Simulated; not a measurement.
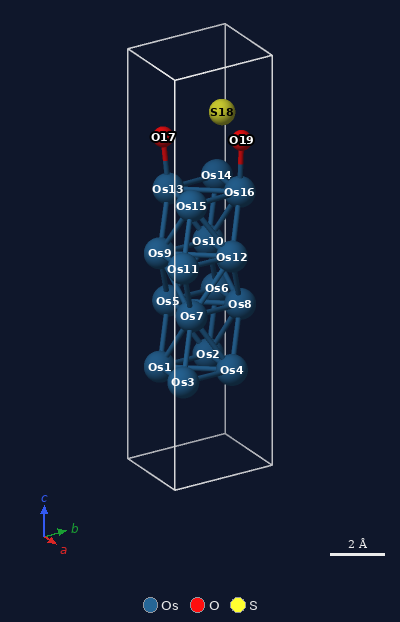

**Figure 1.** The input geometry (ball-and-stick view of the cell of the calculation, with the vacuum cut short, seen slightly off an axis; atoms are numbered from 1 in the order of the input).

**Run report: Os16SO2, single-point calculation (part 1 of 2)**

- system: Os16SO2 (slab, 19 atoms in the cell)
- method: DFT PBE+D3(BJ), scalar-relativistic, plane waves, PAW, no spin polarisation

The structure derives from an entry of the Crystallography Open Database. It belongs to a series of runs on one base structure; here: the whole at its places in the relaxed adsorbed structure. Figures and captions count atoms from 1; the log counts them from 0 in places.

Input:
```yaml
crystal:
  lattice:
    - [5.4699229141, 0.0, 0.0]
    - [-2.734961457, 4.7370922003, 0.0]
    - [0.0, 0.0, 24.4902484423]
  atoms:
    - { symbol: Os, position: [0.3333333333, 0.1666666667, 0.3266606306] }
    - { symbol: Os, position: [0.3333333333, 0.6666666667, 0.3266606306] }
    - { symbol: Os, position: [0.8333333333, 0.1666666667, 0.3266606306] }
    - { symbol: Os, position: [0.8333333333, 0.6666666667, 0.3266606306] }
    - { symbol: Os, position: [0.1666666667, 0.3333333333, 0.414998491] }
    - { symbol: Os, position: [0.1666666667, 0.8333333333, 0.414998491] }
    - { symbol: Os, position: [0.6666666667, 0.3333333333, 0.414998491] }
    - { symbol: Os, position: [0.6666666667, 0.8333333333, 0.414998491] }
    - { symbol: Os, position: [0.3322770825, 0.1668802815, 0.5033721437] }
    - { symbol: Os, position: [0.332708978, 0.6673380811, 0.5036691343] }
    - { symbol: Os, position: [0.8343809959, 0.1657080428, 0.5041908057] }
    - { symbol: Os, position: [0.8331964346, 0.6678146078, 0.503377485] }
    - { symbol: Os, position: [0.1703528233, 0.3349068461, 0.5897917545] }
    - { symbol: Os, position: [0.1628471057, 0.8373033546, 0.5908361369] }
    - { symbol: Os, position: [0.6684702482, 0.3316791028, 0.5873709886] }
    - { symbol: Os, position: [0.6651677054, 0.8297298627, 0.5897911926] }
    - { symbol: O, position: [0.1825759399, 0.2739100487, 0.6733777674] }
    - { symbol: S, position: [0.0583655507, -0.0583148171, 0.6798437957] }
    - { symbol: O, position: [-0.2738482664, -0.1825362884, 0.6733853699] }
basis:
  ecutwfc: 420
kpoints:
  mp_grid: { grid: [4, 4, 1] }
hamiltonian:
  xc: pbe
  dispersion: d3bj
scf:
  occupations: { method: gaussian, width: 0.1 }
output:
  forces: true
  eigenvalues: true
  write_density: true
  volumetric_format: npy
efield:
  axis: 3
  dipole_correction: true
  ramp_width: 0.04
```

Run on 4 threads of AMD EPYC (Zen 5), 16 GiB of memory available, shared host.

Command:
```bash
dft run input.yaml --threads 4 --pin off --max-ram 12288MiB --backend cpu --events-out ev --progress --plain --runs-dir out
```

The program's output:
```
Engine: dft, x86_64-unknown-linux-gnu
Pseudopotentials: kind: paw
Pseudopotential: Os, paw, valence charge 16, recommended cutoff 420 eV (normal), Os.paw
Pseudopotential: O, paw, valence charge 6, recommended cutoff 420 eV (normal), O.paw
Pseudopotential: S, paw, valence charge 6, recommended cutoff 420 eV (normal), S.paw
Functional definition: PBE
  parameter kappa = 0.804
  parameter beta = 0.06672455060314922
  exchange = pbe_x(kappa = kappa, mu = beta*pi^2/3)
  correlation = pbe_c(beta = beta)
Crystal: 19 atoms, lattice volume = 634.580 Å³
Basis set: ecut = 420 eV, 12339 PW (Γ), exchange–correlation on 80×80×360 points (8 copies of the dense FFT grid, shifted against one another)
Bands: 165, of which v1, the nominal top of the filled ones, is band 137 counted from 1 (136 counted from 0)
Symmetry: 1 space group operations
Space group: P1 (ITA 1), of the structure as read, at distance tolerance 8.6e-5 Å
k-points: 10 of 16 (time reversal used)
Non-local potential: Os, projectors of the file, l = 0: 3, l = 1: 2, l = 2: 2, l = 3: 1
Non-local potential: O, projectors of the file, l = 0: 2, l = 1: 2, l = 2: 1
Non-local potential: S, projectors of the file, l = 0: 2, l = 1: 2, l = 2: 2
PAW form: soft (Blöchl's): semilocal exchange-correlation on the pseudo side does not see the compensation charge
PAW one-centre angular grid: Os, 590 points (default); XC on 64 Gauss nodes
PAW one-centre angular grid: O, 110 points (default); XC on 64 Gauss nodes
PAW one-centre angular grid: S, 110 points (default); XC on 64 Gauss nodes
Initial density: superposition of atomic densities (neutral atoms: chi_scale 0, normalization atom), corrected by the library's trained network
Initial wavefunctions: pseudopotential atomic-orbital guess
Functional: x = pbe(κ = 0.804, μ = 0.2195149727645171), c = pbe(β = 0.06672455060314922)
SCF iter   1: F=—  HF=-184187.896139 eV  |F-HF|=—  |Δ(HF+E_count)|=         —  Δρ=9.27e-3  dr2=4.38e0  ethr=1.77e-3  p=0.046 e·Å  D=1.31e-2 V/Å  ΔV_dip=-0.32 eV  dr2_dipole=2.10e0  V_vac-E_F(+/−)=5.12/5.45 eV  ⟨swp⟩=8.1  Hψ=7834  notcnv=0  defer=2
efield: sawtooth ramp at fractional position 0.9833 (placed from the atoms, in the widest stretch of the axis that holds none; the zero of the levels goes with the place), width 0.0400; the density the first Hamiltonian is built on has a dipole p = 0.046 e·Å; the dipole correction subtracts the counter field D = 1.31e-2 V/Å, which shifts the + side's vacuum level by -0.32 eV against the − side's; the planar-averaged density in the ramp window peaks in size at 1.2e-4 e/Å³
preconditioner: auto → LDOS  [metal: Δε(μ)=0.012 eV  Ē_g=6.320 eV  σ=0.100 eV  W_gap=0.07  n_scr=138 (ndim 8)  ℏωp=17.8 eV  f_vac=0.542  D(μ)=21.08/eV (n_scr^D=162)  β→1.0]
SCF iter   2: F=—  HF=-184187.860316 eV  |F-HF|=—  |Δ(HF+E_count)|=   3.58e-2  Δρ=4.09e-3  dr2=4.05e-1  ethr=1.60e-3  p=-0.020 e·Å  D=-5.65e-3 V/Å  ΔV_dip=0.14 eV  dr2_dipole=1.08e-1  V_vac-E_F(+/−)=5.54/5.40 eV  ⟨swp⟩=2.0  Hψ=1976  notcnv=0  defer=81
SCF iter   3: F=—  HF=-184187.848085 eV  |F-HF|=—  |Δ(HF+E_count)|=   1.22e-2  Δρ=2.31e-3  dr2=2.23e-1  ethr=1.48e-4  p=-0.012 e·Å  D=-3.34e-3 V/Å  ΔV_dip=0.08 eV  dr2_dipole=7.85e-2  V_vac-E_F(+/−)=5.55/5.47 eV  ⟨swp⟩=2.7  Hψ=2758  notcnv=0  defer=174
SCF iter   4: F=—  HF=-184187.835338 eV  |F-HF|=—  |Δ(HF+E_count)|=   1.27e-2  Δρ=7.13e-4  dr2=1.15e-2  ethr=8.12e-5  p=-0.024 e·Å  D=-6.76e-3 V/Å  ΔV_dip=0.17 eV  dr2_dipole=1.43e-3  V_vac-E_F(+/−)=5.58/5.42 eV  ⟨swp⟩=2.0  Hψ=2165  notcnv=0  defer=174
SCF iter   5: F=—  HF=-184187.834019 eV  |F-HF|=—  |Δ(HF+E_count)|=   1.32e-3  Δρ=3.20e-4  dr2=2.62e-3  ethr=4.21e-6  p=-0.023 e·Å  D=-6.59e-3 V/Å  ΔV_dip=0.16 eV  dr2_dipole=2.69e-4  V_vac-E_F(+/−)=5.58/5.42 eV  ⟨swp⟩=2.6  Hψ=2633  notcnv=0  defer=174
SCF iter   6: F=—  HF=-184187.833895 eV  |F-HF|=—  |Δ(HF+E_count)|=   1.23e-4  Δρ=1.10e-4  dr2=2.96e-4  ethr=9.55e-7  p=-0.023 e·Å  D=-6.49e-3 V/Å  ΔV_dip=0.16 eV  dr2_dipole=4.22e-5  V_vac-E_F(+/−)=5.57/5.41 eV  ⟨swp⟩=2.2  Hψ=2137  notcnv=0  defer=174
SCF iter   7: F=—  HF=-184187.833911 eV  |F-HF|=—  |Δ(HF+E_count)|=   1.53e-5  Δρ=3.07e-5  dr2=1.18e-5  ethr=1.08e-7  p=-0.023 e·Å  D=-6.46e-3 V/Å  ΔV_dip=0.16 eV  dr2_dipole=4.49e-9  V_vac-E_F(+/−)=5.57/5.41 eV  ⟨swp⟩=2.0  Hψ=2178  notcnv=0  defer=174
SCF iter   8: F=—  HF=-184187.834607 eV  |F-HF|=—  |Δ(HF+E_count)|=   6.96e-4  Δρ=1.46e-5  dr2=3.45e-6  ethr=4.30e-9  p=-0.023 e·Å  D=-6.44e-3 V/Å  ΔV_dip=0.16 eV  dr2_dipole=2.51e-8  V_vac-E_F(+/−)=5.57/5.41 eV  ⟨swp⟩=3.0  Hψ=3050  notcnv=0  defer=40
SCF iter   9: F=—  HF=-184187.834608 eV  |F-HF|=—  |Δ(HF+E_count)|=   1.34e-6  Δρ=5.91e-6  dr2=5.82e-7  ethr=1.26e-9  p=-0.023 e·Å  D=-6.42e-3 V/Å  ΔV_dip=0.16 eV  dr2_dipole=2.24e-8  V_vac-E_F(+/−)=5.57/5.41 eV  ⟨swp⟩=2.0  Hψ=2140  notcnv=0  defer=40
SCF iter  10: F=-184187.834608 eV  HF=-184187.834608 eV  |F-HF|=1.03e-8  |Δ(HF+E_count)|=   1.23e-7  Δρ=2.20e-6  dr2=7.74e-8  ethr=3.65e-11  p=-0.023 e·Å  D=-6.42e-3 V/Å  ΔV_dip=0.16 eV  dr2_dipole=4.39e-9  V_vac-E_F(+/−)=5.57/5.41 eV  ⟨swp⟩=14.0  Hψ=7873  notcnv=0
SCF 1 converged in 10 iterations: F = -184187.834608 eV  dr2 = 7.74e-8
  greatest PAW one-centre occupation: 1.000 electrons in one spin orbital (limit 2), on the Os atom at site 10 (counted from 0), in its partial waves of l = 0
```

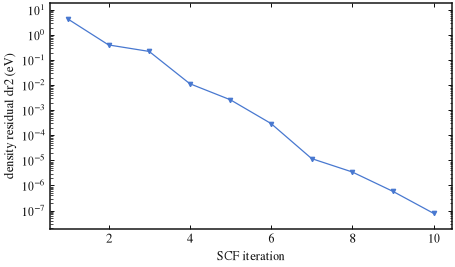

**Figure 2.** Convergence of the self-consistent field: density residual dr2 against the SCF iteration. The residual falls at every step.

```
SCF converged after 10 iterations
Free energy (F): -184187.834608 eV
Harris-Foulkes:  -184187.834608 eV  (|F-HF|=1.03e-8)
Internal energy: -184187.736610 eV  (E = F + TS)
E sigma→0 (E₀):  -184187.785609 eV
Entropy (-TS):   -0.097998 eV (-5.158 meV/atom)
Fermi energy:    6.312801 eV
Dipole field:    D = -0.006474 V/Å  (p = -0.022705 e·Å, saw-weighted, corrected)
Work function:   Φ+ = 5.5669 eV   Φ− = 5.4084 eV
Levels:          The Fermi level and band energies are counted from a zero that moves with the ramp; work functions are not
--- Per-component energies (eV) ---
  E_band       = -6087.977977
  E_kinetic    = 9433.632934
  E_local      = -425166.232468  (includes V_loc(G=0)·N_el)
  E_nonlocal   = 93.867203
  E_hartree    = 208891.650523
  E_xc         = -4501.209188
  E_vxc        = -4805.959758  (∫ρ·V_xc dr)
  E_paw        = -145102.881194  (= ΣΔE_a)
  E_vpaw       = -3425.330357  (= ΣTr[D̂ρ^β])
  E_aug_tail   = 0.003434  (compensation charges beyond the density's cutoff)
  E_efield     = 0.000074  (sawtooth field / dipole correction)
  E_vefield    = -1.317010  (∫n·V_field dr)
  E_ewald      = 172171.658575
  E_disp       = -8.226502  (pairwise vdW)
  E_smearing   = -0.097998  (= −TS)
  E_closure    = -0.000000  (closes the sum)
  Σ components = -184187.834608   (vs F -184187.834608, Δ=0.00e0)
--- Forces (eV/Å), atoms counted from 1 ---
  atom   1  Os    -0.02107376     0.04904706     0.60494988
  atom   2  Os     0.03763070    -0.02166342     0.56971833
  atom   3  Os     0.00740322    -0.00427838     0.71147114
  atom   4  Os    -0.05294132    -0.00607107     0.60516289
  atom   5  Os    -0.02808639     0.02560345    -0.74185410
  atom   6  Os     0.04010984    -0.02246289    -0.42997681
  atom   7  Os     0.04845955    -0.02627950    -0.57913062
  atom   8  Os    -0.03539345     0.01277734    -0.74142686
  atom   9  Os    -0.00267878     0.00023131     0.00438729
  atom  10  Os     0.00296687    -0.00044881     0.00080047
  atom  11  Os    -0.00126772    -0.00104558    -0.00141419
  atom  12  Os    -0.00132546     0.00105614     0.00174010
  atom  13  Os    -0.00131211    -0.00026027    -0.00967528
  atom  14  Os     0.00561747    -0.00531738    -0.00893440
  atom  15  Os    -0.00078202    -0.00168889     0.00345956
  atom  16  Os    -0.00050840     0.00166259    -0.00923287
  atom  17  O      0.00359276    -0.00242711     0.01095854
  atom  18  S     -0.00395966     0.00359467     0.00018293
  atom  19  O      0.00355584    -0.00203439     0.00892229
  max |Σ_I F_I| component: 1.08e-4 eV/Å
--- Band table (eV; the first three rows and the last of 10) ---
  k-point 0: bands = ["-80.4275", "-80.3699", "-80.3667", "-80.3506", "-80.3092", "-80.2967", "-80.2714", "-80.2413", "-80.1736", "-80.1472", "-79.9055", "-79.8753", "-79.8246", "-79.8219", "-79.8097", "-79.8021", "-40.3574", "-40.3138", "-40.3115", "-40.2752", "-40.2388", "-40.2276", "-40.2224", "-39.9877", "-39.9725", "-39.9549", "-39.8830", "-39.8400", "-39.8365", "-39.8196", "-39.7162", "-39.6932", "-39.6860", "-39.6659", "-39.6115", "-39.6067", "-39.5497", "-39.5456", "-39.5443", "-39.5276",
      "-39.5244", "-39.4655", "-39.4640", "-39.4554", "-39.4551", "-39.4496", "-39.3746", "-39.3700", "-39.3469", "-39.2601", "-39.2567", "-39.2269", "-39.2256", "-39.2251", "-39.2119", "-39.1769", "-39.1202", "-39.0494", "-39.0447", "-39.0369", "-39.0059", "-38.9677", "-38.8748", "-38.8730", "-15.7497", "-13.5527", "-5.7503", "-4.1330", "-2.6875", "-1.6620", "-1.3487", "-1.2388", "-1.2079", "-1.1490", "-1.1127", "-1.0651", "-1.0253", "-0.7726", "-0.7409", "-0.7309",
      "-0.6628", "-0.5411", "-0.4604", "0.0914", "0.1267", "0.2258", "0.5712", "0.7138", "0.8792", "0.9033", "0.9322", "1.0517", "1.5320", "1.5833", "1.7311", "2.1898", "2.2623", "2.9049", "2.9787", "3.0040", "3.0938", "3.1364", "3.1674", "3.1930", "3.2051", "3.2220", "3.2342", "3.3565", "3.5069", "3.6676", "3.8280", "3.9241", "4.0141", "4.1179", "4.1197", "4.2719", "4.5095", "4.5148", "4.5598", "4.6032",
      "4.6103", "4.6670", "4.6935", "5.0161", "5.3914", "5.4581", "5.7504", "6.2449", "6.3265", "6.3548", "6.4833", "6.6094", "6.6493", "6.6746", "6.7250", "6.7536", "7.3595", "7.6618", "7.6624", "7.7619", "7.7731", "7.8669", "7.9991", "8.0165", "8.1531", "8.2554", "8.2796", "8.3698", "8.3973", "8.4088", "8.4290", "8.4800", "8.6479", "8.6640", "8.6674", "8.7678", "8.9959", "9.0425", "9.0496", "9.2067",
      "9.2124", "9.2136", "9.9016", "9.9756", "10.1523"]
```

Timing: the PBE+D3(BJ) single point behind this (19 atoms in its input) took 10 s (wall time) on 4 threads of AMD EPYC 9R45 (Zen 5). The machine was shared with other jobs. The program was a development build.
